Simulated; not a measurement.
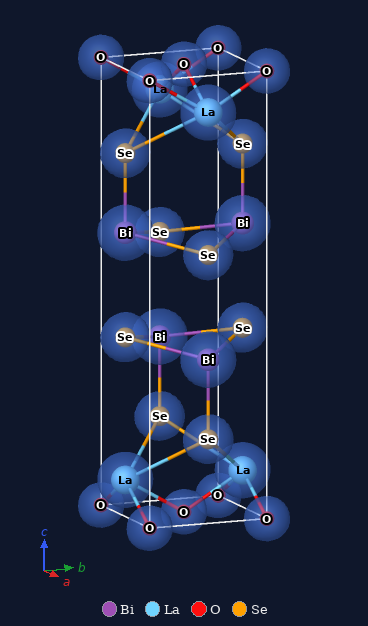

*LaBiSe2O. Isosurface of the valence charge density (pseudo) at 1 e/Å³ (blue), seen slightly off an axis. Sticks mark near contacts.*

Space group P4/nmm; a structure from a database of computed crystals, not necessarily the ambient phase; Hubbard U of 7 eV on O p only.

Theory: DFT PBE+U, scalar-relativistic, plane waves, PAW.

```
Bi La O Se
1.0
     4.16365    0.00000    0.00000
     0.00000    4.16365    0.00000
     0.00000    0.00000   14.97431
Bi La O Se
2 2 2 4
Direct
  0.00000 0.50000 0.36553
  0.50000 0.00000 0.63447
  0.00000 0.50000 0.91807
  0.50000 0.00000 0.08193
  0.00000 0.00000 0.00000
  0.50000 0.50000 0.00000
  0.00000 0.50000 0.18791
  0.50000 0.00000 0.81209
  0.00000 0.50000 0.59958
  0.50000 0.00000 0.40042
```

> Which contacts does the surface bridge?

At this value the density breaks into separate islands; it holds about 65 % of the electrons treated as valence (semicore included). It bridges none of the near contacts. It is pinched off along the sampled La–O (2.42 Å), Bi–Se (2.66 Å), La–Se (3.34 Å) and Bi–Se (2.99 Å) contacts. On the grid the lowest density along these lines, outside the cores, is 0.41 e/Å³ (La–O, 2.42 Å), 0.46 e/Å³ (Bi–Se, 2.66 Å), 0.13 e/Å³ (La–Se, 3.34 Å) and 0.25 e/Å³ (Bi–Se, 2.99 Å).

> Metal or insulator at this level of theory?

It is gapped, with a Kohn–Sham gap of 0.89 eV on the k-point mesh, an upper bound to the gap of this method.

Run time: the PBE+U cell relaxation behind this (10 atoms in its input) took 54 s of wall time on 8 threads of Arm Neoverse N1, with a peak memory of 1.7 GiB. Command: `dft run input.yaml --threads 8 --pin off --max-ram 14336MiB --backend cpu --events-out ev --progress --plain --runs-dir out`. The host was shared with other jobs. The program was a development build.
